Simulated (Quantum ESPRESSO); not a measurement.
# CaF2 (Fluorite): phonons by level of theory

Aim: how far do the phonons of CaF2 (Fluorite) hang on the functional and the potentials?

Calculated with Quantum ESPRESSO 7.5; DFT LDA, scalar-relativistic, plane waves, PseudoDojo norm-conserving pseudopotentials.

**What experiment says.**

For CaF2, fluorite (Bridgman-grown crystal machined into a cylinder, 81 K), “Microwave characterisation of CaF2 at cryogenic temperatures using a dielectric resonator technique” (2012, arxiv:1209.0110) gives, by TE011 dielectric resonator: static dielectric constant (real relative permittivity at 29.25 GHz, 81 K) 6.505 ± 0.026 [Microwave value at 29.25 GHz; uncertainty dominated by sample dimensions].

## (1) The structure

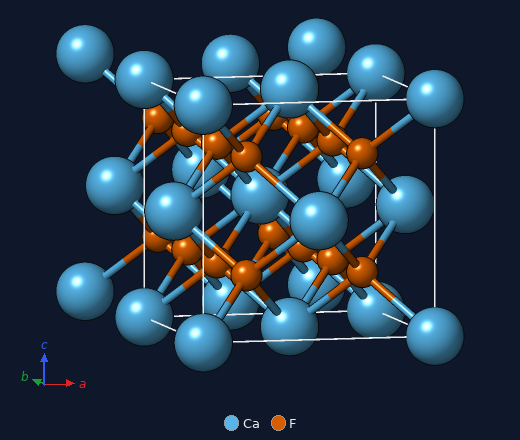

The starting structure, seen slightly off an axis (calcium blue, fluorine orange). 1×2×1 cells are drawn. This picture shows the conventional cell, with its axes. Some periodic images of atoms are drawn too.

## (2) A first look

Before anything dear is run, a loose run with smearing shows whether this is a metal and how far the cell is from rest.

probe.in

```
 &control
    calculation='scf',
    prefix='x',
    outdir='./tmp',
    pseudo_dir='./pseudo',
    tprnfor=.true.,
    tstress=.true.,
    verbosity='high',
 /
 &system
    ibrav=0,
    nat=3,
    ntyp=2,
    ecutwfc=84.0,
    occupations='smearing',
    smearing='gaussian',
    degauss=0.01,
 /
 &electrons
    conv_thr=1.0d-07,
    mixing_beta=0.7,
    electron_maxstep=100,
 /
ATOMIC_SPECIES
 Ca     40.0780  Ca.upf
 F      18.9984  F.upf
CELL_PARAMETERS angstrom
     0.000000000    2.731000000    2.731000000
     2.731000000    0.000000000    2.731000000
     2.731000000    2.731000000    0.000000000
ATOMIC_POSITIONS crystal
 Ca     0.000000000   0.000000000   0.000000000
 F      0.250000000   0.250000000   0.250000000
 F      0.750000000   0.750000000   0.750000000
K_POINTS automatic
 6 6 6 0 0 0
```

Run with:

```sh
> OMP_NUM_THREADS=1 mpirun -n 4 pw.x -nk 4 -in probe.in > probe.out
```

The log of the run:

```text
[banners, grids, parts of the stress and lines that vanish by symmetry left out]
Program PWSCF v.7.5
     Message from routine setup:
     using ibrav=0 with symmetry is DISCOURAGED, use correct ibrav instead
[...]
kinetic-energy cutoff     =      84.0000  Ry
     charge density cutoff     =     336.0000  Ry
     scf convergence threshold =      1.0E-07
[...]
Exchange-correlation= SLA  PW   NOGX NOGC
                           (   1   4   0   0   0   0   0)
[...]
48 Sym. Ops., with inversion, found
[...]
(     0          1          0      )
                  (     0          0          1      )
[...]
( -0.0000000  1.0000000  0.0000000 )
                  ( -0.0000000  0.0000000  1.0000000 )
[...]
(     1          0         -1      )
                  (     0          0         -1      )
[...]
(    -1          1          0      )
                  (     0          1         -1      )
[...]
( -1.0000000  0.0000000 -0.0000000 )
                  ( -0.0000000  1.0000000 -0.0000000 )
[...]
number of k points=    16  Gaussian smearing, width (Ry)=  0.0100
[...]
End of self-consistent calculation
[...]
the Fermi energy is     9.3546 ev
!    total energy              =    -176.20077868 Ry
[...]
convergence has been achieved in   8 iterations
[...]
atom    1 type  1   force =     0.00000000    0.00000000    0.00000000
     atom    2 type  2   force =     0.00000000    0.00000000    0.00000000
     atom    3 type  2   force =     0.00000000   -0.00000000   -0.00000000
[...]
Total force =     0.000000     Total SCF correction =     0.000000
[...]
total   stress  (Ry/bohr**3)                   (kbar)     P=      -67.52
[...]
XML data file, charge density, pseudopotentials, collected wavefunctions

   JOB DONE.
```

Run time: 5.3 s. Hardware: 4 MPI ranks of Arm Neoverse V1, shared host; 20 s of CPU time.

Numbers from this step:

```
volume per atom   : 13.58 Å³
pressure          : -6.752 GPa
gap on the k-mesh : 6.947 eV
```

A gap of 6.9 eV opens on this mesh, so the crystal is taken as an insulator; the start stands at -6.8 GPa.

## (3) Relaxing the cell and atoms

The relaxation runs at a cutoff a fifth above that of the response, since stress converges more slowly with the basis than frequencies do. Forces and stress are brought to rest with tight thresholds.

relax.in

```
 &control
    calculation='vc-relax',
    prefix='x',
    outdir='./tmp',
    pseudo_dir='./pseudo',
    tprnfor=.true.,
    tstress=.true.,
    forc_conv_thr=2.0d-05,
    etot_conv_thr=1.0d-07,
    nstep=40,
 /
 &system
    ibrav=0,
    nat=3,
    ntyp=2,
    ecutwfc=101,
    occupations='fixed',
    nbnd=14,
 /
 &electrons
    conv_thr=1.0d-11,
    mixing_beta=0.7,
    electron_maxstep=100,
 /
 &ions
 /
 &cell
    press_conv_thr=0.2,
 /
ATOMIC_SPECIES
 Ca     40.0780  Ca.upf
 F      18.9984  F.upf
CELL_PARAMETERS angstrom
     0.000000000    2.731000000    2.731000000
     2.731000000    0.000000000    2.731000000
     2.731000000    2.731000000    0.000000000
ATOMIC_POSITIONS crystal
 Ca     0.000000000   0.000000000   0.000000000
 F      0.250000000   0.250000000   0.250000000
 F      0.750000000   0.750000000   0.750000000
K_POINTS automatic
 6 6 6 0 0 0
```

Run with:

```sh
> OMP_NUM_THREADS=1 mpirun -n 4 pw.x -nk 4 -in relax.in > relax.out
```

The log of the run:

```text
[banners, grids, parts of the stress and lines that vanish by symmetry left out]
[banner, memory and clock lines left out]
Program PWSCF v.7.5

[...]
kinetic-energy cutoff     =     101.0000  Ry
     charge density cutoff     =     404.0000  Ry
     scf convergence threshold =      1.0E-11
[...]
energy convergence thresh.=      1.0E-07
     force convergence thresh. =      2.0E-05
     press convergence thresh. =      2.0E-01
     Exchange-correlation= SLA  PW   NOGX NOGC
                           (   1   4   0   0   0   0   0)
[...]
48 Sym. Ops., with inversion, found
[...]
number of k points=    16
[...]
End of self-consistent calculation
[...]
highest occupied, lowest unoccupied level (ev):     2.9672    9.9147
!    total energy              =    -176.20082588 Ry
[...]
convergence has been achieved in  11 iterations
[...]
atom    1 type  1   force =     0.00000000    0.00000000    0.00000000
     atom    2 type  2   force =     0.00000000    0.00000000    0.00000000
     atom    3 type  2   force =     0.00000000    0.00000000    0.00000000
     Total force =     0.000000     Total SCF correction =     0.000000
[...]
total   stress  (Ry/bohr**3)                   (kbar)     P=      -67.04
[...]
number of bfgs steps    =   0
[...]
CELL_PARAMETERS (angstrom)
[...]
ATOMIC_POSITIONS (crystal)
Ca               0.0000000000        0.0000000000        0.0000000000
F                0.2500000000        0.2500000000        0.2500000000
F                0.7500000000        0.7500000000        0.7500000000
[...]
New effective cutoffs (rho, wfc):  412.52  103.34
[...]
End of self-consistent calculation
[...]
highest occupied, lowest unoccupied level (ev):     3.3076   10.4606
!    total energy              =    -176.20426147 Ry
[...]
convergence has been achieved in   7 iterations
[...]
atom    1 type  1   force =     0.00000000    0.00000000    0.00000000
     atom    2 type  2   force =    -0.00000000   -0.00000000    0.00000000
     atom    3 type  2   force =     0.00000000   -0.00000000   -0.00000000
     Total force =     0.000000     Total SCF correction =     0.000000
[...]
total   stress  (Ry/bohr**3)                   (kbar)     P=      -40.87
[...]
number of bfgs steps    =   1
[...]
CELL_PARAMETERS (angstrom)
[...]
ATOMIC_POSITIONS (crystal)
Ca               0.0000000000        0.0000000000        0.0000000000
[...]
New effective cutoffs (rho, wfc):  426.90  106.94
[...]
End of self-consistent calculation
[...]
highest occupied, lowest unoccupied level (ev):     3.8427   11.3137
!    total energy              =    -176.20588839 Ry
[...]
convergence has been achieved in   9 iterations
[...]
atom    1 type  1   force =     0.00000000    0.00000000    0.00000000
     atom    2 type  2   force =     0.00000000   -0.00000000    0.00000000
     atom    3 type  2   force =    -0.00000000    0.00000000   -0.00000000
     Total force =     0.000000     Total SCF correction =     0.000000
[...]
total   stress  (Ry/bohr**3)                   (kbar)     P=        7.23
[...]
number of bfgs steps    =   2
[...]
CELL_PARAMETERS (angstrom)
[...]
ATOMIC_POSITIONS (crystal)
[...]
New effective cutoffs (rho, wfc):  424.75  106.40
[...]
End of self-consistent calculation
[...]
highest occupied, lowest unoccupied level (ev):     3.7621   11.1854
!    total energy              =    -176.20593129 Ry
[...]
convergence has been achieved in   8 iterations
[...]
atom    1 type  1   force =     0.00000000   -0.00000000    0.00000000
     atom    2 type  2   force =     0.00000000   -0.00000000   -0.00000000
     atom    3 type  2   force =    -0.00000000    0.00000000    0.00000000
     Total force =     0.000000     Total SCF correction =     0.000000
[...]
total   stress  (Ry/bohr**3)                   (kbar)     P=       -0.58
[...]
number of bfgs steps    =   3
[...]
CELL_PARAMETERS (angstrom)
[...]
ATOMIC_POSITIONS (crystal)
[...]
New effective cutoffs (rho, wfc):  424.91  106.44
[...]
End of self-consistent calculation
[...]
highest occupied, lowest unoccupied level (ev):     3.7680   11.1949
!    total energy              =    -176.20593158 Ry
[...]
convergence has been achieved in   5 iterations
[...]
atom    1 type  1   force =    -0.00000000    0.00000000    0.00000000
     atom    2 type  2   force =    -0.00000000    0.00000000   -0.00000000
     atom    3 type  2   force =     0.00000000   -0.00000000    0.00000000
     Total force =     0.000000     Total SCF correction =     0.000000
[...]
total   stress  (Ry/bohr**3)                   (kbar)     P=       -0.01
[...]
number of bfgs steps    =   4
[...]
small trust_radius: resetting bfgs history
[...]
CELL_PARAMETERS (angstrom)
[...]
ATOMIC_POSITIONS (crystal)
[...]
New effective cutoffs (rho, wfc):  424.91  106.44
[...]
End of self-consistent calculation
[...]
highest occupied, lowest unoccupied level (ev):     3.7681   11.1950
!    total energy              =    -176.20593158 Ry
[...]
convergence has been achieved in   2 iterations
[...]
atom    1 type  1   force =    -0.00000000   -0.00000000    0.00000000
     atom    2 type  2   force =     0.00000000   -0.00000000   -0.00000000
     atom    3 type  2   force =    -0.00000000    0.00000000    0.00000000
     Total force =     0.000000     Total SCF correction =     0.000000
[...]
total   stress  (Ry/bohr**3)                   (kbar)     P=       -0.00
[...]
bfgs converged in   6 scf cycles and   5 bfgs steps
[...]
End of BFGS Geometry Optimization
     Final enthalpy           =    -176.2059315784 Ry
     File ./tmp/x.bfgs deleted, as requested
[...]
CELL_PARAMETERS (angstrom)
[...]
ATOMIC_POSITIONS (crystal)
[...]
F                0.2500000000        0.2500000000        0.2500000000
F                0.7500000000        0.7500000000        0.7500000000
[...]
Final scf calculation at the relaxed structure.
[...]
kinetic-energy cutoff     =     101.0000  Ry
     charge density cutoff     =     404.0000  Ry
     scf convergence threshold =      1.0E-13
[...]
press convergence thresh. =      2.0E-01
     Exchange-correlation= SLA  PW   NOGX NOGC
                           (   1   4   0   0   0   0   0)
[...]
48 Sym. Ops., with inversion, found
[...]
number of k points=    16
[...]
c_bands:  1 eigenvalues not converged
     c_bands:  1 eigenvalues not converged
[...]
End of self-consistent calculation
[...]
highest occupied, lowest unoccupied level (ev):     3.7681   11.1950
!    total energy              =    -176.20592231 Ry
[...]
convergence has been achieved in  11 iterations
[...]
atom    1 type  1   force =     0.00000000    0.00000000    0.00000000
     atom    2 type  2   force =     0.00000000    0.00000000    0.00000000
     atom    3 type  2   force =    -0.00000000    0.00000000    0.00000000
     Total force =     0.000000     Total SCF correction =     0.000000
[...]
total   stress  (Ry/bohr**3)                   (kbar)     P=       -0.08
[...]
XML data file, charge density, pseudopotentials, collected wavefunctions
```

It took 33 s on 4 MPI ranks.

Relaxation path:

```csv
step,energy less that of the first step (eV),largest force (eV/Å),pressure (GPa),volume (Å³)
1,0.0000,0.0000,-6.70,40.74
2,-0.0467,0.0000,-4.09,39.36
3,-0.0689,0.0000,0.72,37.39
4,-0.0695,0.0000,-0.06,37.67
5,-0.0695,0.0000,0.00,37.65
6,-0.0695,0.0000,0.00,37.65
7,-0.0693,0.0000,-0.01,37.65
```

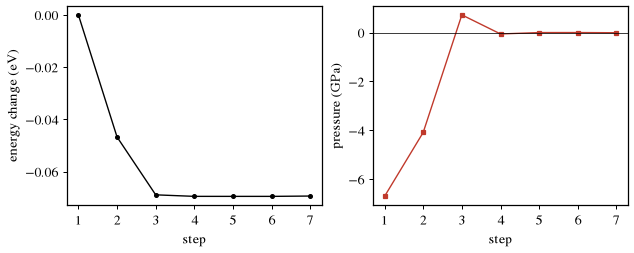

Energy and pressure along the relaxation.

```csv
"conventional cell, symmetrised",before,after,change
a (Å),5.462,5.320,-2.6 %
b (Å),5.462,5.320,-2.6 %
c (Å),5.462,5.320,-2.6 %
volume (Å³/atom),13.58,12.55,-7.6 %
```

The relaxed structure:

```cif
data_structure
_symmetry_space_group_name_H-M 'P 1'
_symmetry_Int_Tables_number 1
_cell_length_a 3.7621
_cell_length_b 3.7621
_cell_length_c 3.7621
_cell_angle_alpha 60.000
_cell_angle_beta 60.000
_cell_angle_gamma 60.000
_cell_volume 37.65
loop_
_atom_site_label
_atom_site_type_symbol
_atom_site_fract_x
_atom_site_fract_y
_atom_site_fract_z
_atom_site_occupancy
Ca1 Ca 0.00000 0.00000 0.00000 1
F2 F 0.25000 0.25000 0.25000 1
F3 F 0.75000 0.75000 0.75000 1
```

The last row of the table of steps is pw.x's closing run on a basis chosen anew for the final cell, so its energy can jump.

This step gave:

```yaml
volume_per_atom: 12.55 Å³
pressure: -0.008 GPa
gap_on_the_k_mesh: 7.427 eV
```

The volume changes by -7.6 % from the cell with which this run began.

## (4) Self-consistent run for the response

The response is built on this ground state, so it is converged far tighter than an energy would need. With a gap, occupations are fixed, which also allows the response to an electric field.

scf.in

```
 &control
    calculation='scf',
    prefix='x',
    outdir='./tmp',
    pseudo_dir='./pseudo',
    tprnfor=.true.,
    tstress=.true.,
 /
 &system
    ibrav=0,
    nat=3,
    ntyp=2,
    ecutwfc=84.0,
    occupations='fixed',
    nbnd=14,
 /
 &electrons
    conv_thr=1.0d-12,
    mixing_beta=0.7,
    electron_maxstep=100,
 /
ATOMIC_SPECIES
 Ca     40.0780  Ca.upf
 F      18.9984  F.upf
CELL_PARAMETERS angstrom
     0.000000000    2.660210951    2.660210951
     2.660210951    0.000000000    2.660210951
     2.660210951    2.660210951    0.000000000
ATOMIC_POSITIONS crystal
 Ca     0.000000000   0.000000000   0.000000000
 F      0.250000000   0.250000000   0.250000000
 F      0.750000000   0.750000000   0.750000000
K_POINTS automatic
 6 6 6 0 0 0
```

Run with:

```sh
> OMP_NUM_THREADS=1 mpirun -n 4 pw.x -nk 4 -in scf.in > scf.out
```

The log of the run:

```text
[banners, grids, parts of the stress and lines that vanish by symmetry left out]
[banner, memory and clock lines left out]
Program PWSCF v.7.5

[...]
kinetic-energy cutoff     =      84.0000  Ry
     charge density cutoff     =     336.0000  Ry
     scf convergence threshold =      1.0E-12
[...]
Exchange-correlation= SLA  PW   NOGX NOGC
                           (   1   4   0   0   0   0   0)
[...]
48 Sym. Ops., with inversion, found
[...]
number of k points=    16
[...]
End of self-consistent calculation
[...]
highest occupied, lowest unoccupied level (ev):     3.7680   11.1950
!    total energy              =    -176.20587441 Ry
[...]
convergence has been achieved in  13 iterations
[...]
atom    1 type  1   force =     0.00000000    0.00000000    0.00000000
     atom    2 type  2   force =     0.00000000    0.00000000    0.00000000
     atom    3 type  2   force =     0.00000000    0.00000000    0.00000000
     Total force =     0.000000     Total SCF correction =     0.000000
[...]
total   stress  (Ry/bohr**3)                   (kbar)     P=       -0.11
[...]
XML data file, charge density, pseudopotentials, collected wavefunctions
```

Wall time 7.2 s (4 MPI ranks); 28 s of CPU time.

Read from the output:

```yaml
pressure: -0.01100 GPa
```

The cell stands at -0.011 GPa, close enough for phonons.

(Continued in part 2 of 5.)

[Host names and launcher messages were left out of these logs when they were recorded.]

[Logs are printed without paths, hosts, clocks, repeated set-up lines and the standing remarks that a program may print on its own settings, such as how far it seeks lower states.]

[Hosts, paths, dates, database ids (printed as entryN), source tags and the programs' standing remarks are cut or masked in the printed files.]
